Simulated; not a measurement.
# C3H4SSi: one molecule under many settings, part 2 of 2

Gaussian basis; the settings change from run to run.

**6. HF/ANO-RCC-VTZP**

The input, in.yaml:

```yaml
crystal:
  periodic: [false, false, false]
  atoms:
    - {symbol: Si, position_ang: [0.850990, -0.842728, -1.268008]}
    - {symbol: C, position_ang: [-0.097970, -0.288530, 0.201084]}
    - {symbol: C, position_ang: [-0.079236, 0.499370, 1.250657]}
    - {symbol: C, position_ang: [-0.843988, 1.475100, 1.737381]}
    - {symbol: S, position_ang: [-1.738537, 0.625808, 0.295017]}
    - {symbol: H, position_ang: [1.187038, 0.281658, -2.180116]}
    - {symbol: H, position_ang: [2.093355, -1.462454, -0.745122]}
    - {symbol: H, position_ang: [0.049308, -1.844719, -2.009328]}
    - {symbol: H, position_ang: [-1.332558, 1.510196, 2.701434]}
basis:
  gaussian: {orbitals: ANO-RCC-VTZP}
hamiltonian: {xc: {name: HF}}
```

Launch:

```sh
$ dft run in.yaml --threads 2 --pin off --events-out ev --progress --plain --max-ram 4352MiB
```

Standard output:

```text
Functional definition: HF
  name "HF"
  cite "Fock, Z. Phys. 61, 126 (1930) doi:10.1007/BF01340294"
  parent pbe
  exchange = exact_x
  correlation = 0
1993 factors; their error is unknown
mean field evaluation 1: about -21874.9880 eV, gradient 2.4e1 eV
mean field evaluation 2: about -21876.8830 eV, gradient 9.5e0 eV
mean field evaluation 4: about -21877.2287 eV, gradient 1.2e0 eV
mean field evaluation 8: about -21877.2386 eV, gradient 8.7e-2 eV
mean field evaluation 16: about -21873.0720 eV, gradient 1.2e1 eV
mean field -21878.02326913 eV, -804.0025256837 hartree, gradient 2.2e-5 eV, S^2 0.000000; 0 other end points of the search recorded, 0 dependent functions left out
reference -21878.02326913 eV, -804.0025256837 hartree; 26, 26 occupied and 188, 188 virtual orbitals, 1993 factors
Total energy: -21878.02326913 eV, -804.0025256837 hartree
Relativity: scalar
```

Run time: 11 s. Hardware: 2 threads of Arm Neoverse V1, shared host; peak memory 0.79 GiB.

**7. r2SCAN50/cc-pVTZ**

This run has D4 dispersion, the search for lower states set to off.

Edit in.yaml of step 6 so:

```diff
@@ -13,3 +13,5 @@
 basis:
-  gaussian: {orbitals: ANO-RCC-VTZP}
-hamiltonian: {xc: {name: HF}}
+  gaussian: {orbitals: cc-pVTZ}
+hamiltonian: {xc: {name: r2SCAN50}, dispersion: d4}
+scf: {lower_state_search: off}
+output: {forces: true}
```

Same command.

Standard output:

```text
Functional definition: r2SCAN50
  name "r2SCAN50"
  cite "Bursch, Neugebauer, Ehlert & Grimme, J. Chem. Phys. 156, 134105 (2022) doi:10.1063/5.0086040"
  cite "Furness, Kaplan, Ning, Perdew & Sun, J. Phys. Chem. Lett. 11, 8208 (2020) doi:10.1021/acs.jpclett.0c02405"
  cite "Furness, Kaplan, Ning, Perdew & Sun, J. Phys. Chem. Lett. 11, 9248 (2020) doi:10.1021/acs.jpclett.0c03077"
  parent r2scan
  parameter a = 0.5
  parameter k0 = 0.174
  parameter k1 = 0.065
  parameter a1 = 4.9479
  exchange = (1 - a)*r2scan_x(k0 = k0, k1 = k1, a1 = a1) + a*exact_x
  correlation = r2scan_c
these checks for a lower state are left out or cut short: stability, starts, cluster_reference, orbital_swaps, neighbouring_geometries, increment
1457 factors; their error is unknown
mean field evaluation 1: about -21877.9235 eV, gradient 3.5e1 eV
mean field evaluation 2: about -21877.4997 eV, gradient 3.6e1 eV
mean field evaluation 4: about -21880.8921 eV, gradient 2.7e0 eV
mean field evaluation 8: about -21880.9113 eV, gradient 7.0e-2 eV
mean field evaluation 16: about -21881.0440 eV, gradient 1.8e-4 eV
mean field -21881.04396044 eV, -804.1135340418 hartree, gradient 3.8e-6 eV, S^2 0.000000; 0 other end points of the search recorded, 0 dependent functions left out
the calculation of the forces begins
reference -21881.04396749 eV, -804.1135343008 hartree; 26, 26 occupied and 188, 188 virtual orbitals, 1457 factors
Total energy: -21881.12235009 eV, -804.1164148083 hartree
Atom 0 at     0.850990    -0.842728    -1.268008 Å, force     0.080758    -0.056368    -0.077439 eV/Å
Atom 1 at    -0.097970    -0.288530     0.201084 Å, force    -0.004686     0.480307     0.615576 eV/Å
Atom 2 at    -0.079236     0.499370     1.250657 Å, force    -0.523816    -0.026892    -0.577464 eV/Å
Atom 3 at    -0.843988     1.475100     1.737381 Å, force     0.154170    -0.418866     0.095621 eV/Å
Atom 4 at    -1.738537     0.625808     0.295017 Å, force     0.232404    -0.009922     0.110418 eV/Å
Atom 5 at     1.187038     0.281658    -2.180116 Å, force    -0.053873    -0.134326     0.124564 eV/Å
Atom 6 at     2.093355    -1.462454    -0.745122 Å, force    -0.150473     0.077835    -0.066709 eV/Å
Atom 7 at     0.049308    -1.844719    -2.009328 Å, force     0.092985     0.126422     0.095830 eV/Å
Atom 8 at    -1.332558     1.510196     2.701434 Å, force     0.172530    -0.038188    -0.320396 eV/Å
Dipole moment:     0.047820    -0.126660     0.037610 e Å
Checks for a lower state left out: stability, starts, cluster_reference, orbital_swaps, neighbouring_geometries, increment
```

Run time: 9 s. Hardware: 2 threads of Arm Neoverse V1, shared host; peak memory 0.57 GiB.

Largest force 0.781 eV/Å, dipole 0.67 D.

**8. SVWN5/6-31G**

Set apart from the defaults: charge -1, multiplicity 2.

Edit in.yaml of step 7 so:

```diff
@@ -13,5 +13,5 @@
 basis:
-  gaussian: {orbitals: cc-pVTZ}
-hamiltonian: {xc: {name: r2SCAN50}, dispersion: d4}
-scf: {lower_state_search: off}
-output: {forces: true}
+  gaussian: {orbitals: 6-31G}
+total_charge: -1
+magnetization: {spin_polarized: true, initial_magnetization: 1}
+hamiltonian: {xc: {name: SVWN5}}
```

The command is unchanged.

Standard output:

```text
Functional definition: SVWN5
  name "SVWN5"
  cite "Dirac, Proc. Camb. Phil. Soc. 26, 376 (1930) doi:10.1017/S0305004100016108"
  cite "Slater, Phys. Rev. 81, 385 (1951) doi:10.1103/PhysRev.81.385"
  cite "Vosko, Wilk & Nusair, Can. J. Phys. 58, 1200 (1980) doi:10.1139/p80-159"
  exchange = slater_x
  correlation = vwn5_c
789 factors; integrals over basis functions are off by at most 2.1e-4 eV
mean field evaluation 1: about -21776.1691 eV, gradient 2.9e1 eV
mean field evaluation 2: about -21753.4424 eV, gradient 6.1e1 eV
mean field evaluation 4: about -21780.6570 eV, gradient 9.1e0 eV
mean field evaluation 8: about -21781.1050 eV, gradient 1.5e-1 eV
mean field evaluation 16: about -21781.0940 eV, gradient 5.9e-5 eV
mean field evaluation 32: about -21780.4292 eV, gradient 2.5e0 eV
mean field -21781.09402569 eV, -800.4404416883 hartree, gradient 5.9e-5 eV, S^2 0.753410; 4 other end points of the search recorded, 0 dependent functions left out
reference -21781.09405870 eV, -800.4404429013 hartree; 27, 26 occupied and 34, 35 virtual orbitals, 789 factors
Total energy: -21781.09405870 eV, -800.4404429013 hartree
```

It took 1.7 s on 2 threads of Arm Neoverse V1, shared host.

⟨S²⟩ 0.753.

**9. PBE0/cc-pVTZ**

This run has finite nuclei, a point charge of 0.50 e beside it, D3(BJ) with three-body dispersion, high accuracy.

Edit in.yaml of step 8 so:

```diff
@@ -13,5 +13,4 @@
 basis:
-  gaussian: {orbitals: 6-31G}
-total_charge: -1
-magnetization: {spin_polarized: true, initial_magnetization: 1}
-hamiltonian: {xc: {name: SVWN5}}
+  gaussian: {orbitals: cc-pVTZ, nuclear_model: gaussian, point_charges: [{charge: 0.50, position_ang: [6.073, 0.047, -0.309]}]}
+hamiltonian: {xc: {name: PBE0}, dispersion: d3bjatm}
+accuracy: high
```

Launched as before.

Standard output:

```text
Functional definition: PBE0
  name "PBE0"
  cite "Adamo & Barone, J. Chem. Phys. 110, 6158 (1999) doi:10.1063/1.478522"
  cite "Perdew, Burke & Ernzerhof, Phys. Rev. Lett. 77, 3865 (1996) doi:10.1103/PhysRevLett.77.3865"
  parent pbe
  parameter a = 0.25
  parameter kappa = 0.804
  parameter beta = 0.06672455060314922
  exchange = (1 - a)*pbe_x(kappa = kappa, mu = beta*pi^2/3) + a*exact_x
  correlation = pbe_c(beta = beta)
3773 factors; integrals over basis functions are off by at most 7.3e-9 eV
mean field evaluation 1: about -21868.4161 eV, gradient 5.0e1 eV
mean field evaluation 2: about -21859.3360 eV, gradient 7.5e1 eV
mean field evaluation 4: about -21874.3062 eV, gradient 7.0e0 eV
mean field evaluation 8: about -21874.6653 eV, gradient 7.3e-1 eV
mean field evaluation 16: about -21874.6666 eV, gradient 3.9e-4 eV
mean field -21874.66662339 eV, -803.8791712279 hartree, gradient 7.8e-8 eV, S^2 0.000000; 0 other end points of the search recorded, 0 dependent functions left out
reference -21874.66662633 eV, -803.8791713360 hartree; 26, 26 occupied and 188, 188 virtual orbitals, 3773 factors
Total energy: -21874.87998198 eV, -803.8870120114 hartree
```

Wall time 28 s (2 threads of Arm Neoverse V1, shared host); peak memory 1.3 GiB.

**10. LC-wPBE/def2-mTZVP**

Edit in.yaml of step 9 so:

```diff
@@ -13,4 +13,4 @@
 basis:
-  gaussian: {orbitals: cc-pVTZ, nuclear_model: gaussian, point_charges: [{charge: 0.50, position_ang: [6.073, 0.047, -0.309]}]}
-hamiltonian: {xc: {name: PBE0}, dispersion: d3bjatm}
-accuracy: high
+  gaussian: {orbitals: def2-mTZVP}
+hamiltonian: {xc: {name: LC-wPBE}}
+output: {forces: true}
```

The command is unchanged.

Standard output:

```text
Functional definition: LC-wPBE
  name "LC-wPBE"
  cite "Vydrov & Scuseria, J. Chem. Phys. 125, 234109 (2006) doi:10.1063/1.2409292"
  cite "Heyd & Scuseria, J. Chem. Phys. 120, 7274 (2004) doi:10.1063/1.1668634"
  cite "Ernzerhof & Perdew, J. Chem. Phys. 109, 3313 (1998) doi:10.1063/1.476928"
  cite "Perdew, Burke & Ernzerhof, Phys. Rev. Lett. 77, 3865 (1996) doi:10.1103/PhysRevLett.77.3865"
  parent pbe
  parameter omega = 0.4/bohr
  exchange = pbe_x_sr(omega) + exact_x_lr(omega)
  correlation = pbe_c
1168 factors; their error is unknown
380 factors; integrals over basis functions are off by at most 1.1e-5 eV
mean field evaluation 1: about -21873.8642 eV, gradient 3.0e1 eV
mean field evaluation 2: about -21875.0485 eV, gradient 2.3e1 eV
mean field evaluation 4: about -21876.3171 eV, gradient 2.0e0 eV
mean field evaluation 8: about -21876.3333 eV, gradient 1.0e-1 eV
mean field evaluation 16: about -21876.3048 eV, gradient 5.6e-4 eV
mean field -21876.30481834 eV, -803.9393737821 hartree, gradient 4.6e-5 eV, S^2 0.000000; 0 other end points of the search recorded, 0 dependent functions left out
the calculation of the forces begins
reference -21876.30481835 eV, -803.9393737824 hartree; 26, 26 occupied and 87, 87 virtual orbitals, 1168 factors
Total energy: -21876.30481835 eV, -803.9393737824 hartree
Atom 0 at     0.850990    -0.842728    -1.268008 Å, force     0.121445    -0.117105    -0.105233 eV/Å
Atom 1 at    -0.097970    -0.288530     0.201084 Å, force    -0.096389     0.380646     0.506535 eV/Å
Atom 2 at    -0.079236     0.499370     1.250657 Å, force    -0.153706     0.044430    -0.318366 eV/Å
Atom 3 at    -0.843988     1.475100     1.737381 Å, force     0.121813    -0.397464    -0.053993 eV/Å
Atom 4 at    -1.738537     0.625808     0.295017 Å, force    -0.014984     0.037597    -0.026993 eV/Å
Atom 5 at     1.187038     0.281658    -2.180116 Å, force    -0.030905    -0.070010     0.076378 eV/Å
Atom 6 at     2.093355    -1.462454    -0.745122 Å, force    -0.076345     0.044023    -0.052012 eV/Å
Atom 7 at     0.049308    -1.844719    -2.009328 Å, force     0.057492     0.064493     0.034962 eV/Å
Atom 8 at    -1.332558     1.510196     2.701434 Å, force     0.071579     0.013391    -0.061279 eV/Å
Dipole moment:     0.036666    -0.142363     0.025124 e Å
```

Run time: 3.4 s. Hardware: 2 threads of Arm Neoverse V1, shared host.

Largest force 0.641 eV/Å, dipole 0.72 D.

**11. The runs in one table**

```tsv
level	charge	multiplicity	geometry	functions	energy (eV)	time
B3LYP5/pcseg-2	0	1	scaled	214	-21881.221	37 s
B2GP-PLYP/def2-mTZVP	0	1	relaxed, point charge	113	-21870.624	3.4 s
r2SCANh/aug-cc-pVDZ	0	1	shaken, point charge	159	-21880.574	6.5 s
B2PLYP/def2-SVPD	0	3	relaxed	143	-21862.728	89 s
HF/ANO-RCC-VTZP	0	1	relaxed	214	-21878.023	11 s
r2SCAN50/cc-pVTZ	0	1	relaxed	214	-21881.122	9 s
SVWN5/6-31G	-1	2	relaxed	61	-21781.094	1.7 s
PBE0/cc-pVTZ	0	1	relaxed, point charge	214	-21874.880	28 s
LC-wPBE/def2-mTZVP	0	1	relaxed	113	-21876.305	3.4 s
```

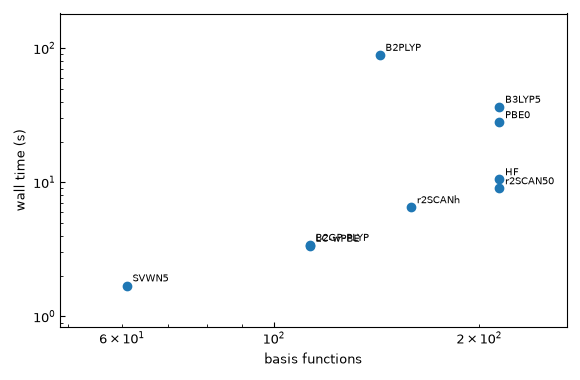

Wall time against the number of basis functions (shared host).

**12. What came out**

What follows sums up all 2 parts.

| quantity | value |
| --- | --- |
| runs | 9 |
| quickest | SVWN5/6-31G, 1.7 s |
| slowest | B2PLYP/def2-SVPD, 89 s |
| spread of total energies, same state and geometry | 4.8 eV |
| dipole, same state and geometry | 0.67 to 0.72 D |

In words: Run time spans a factor of 52, from SVWN5/6-31G to B2PLYP/def2-SVPD. The jobs differ in tasks and options as well as level. Total energies at one charge and spin differ by 5 eV between levels, so only differences within one level mean anything. Some of these runs are scalar-relativistic and others not, which shifts the totals of all-electron atoms past neon by eV; core potentials, where a basis has them, take the core out of the total altogether. At the PBE0-D4/def2-TZVP geometry and in the same state, runs without warnings or point charges leave forces up to 0.78 eV/Å (r2SCAN50/cc-pVTZ).
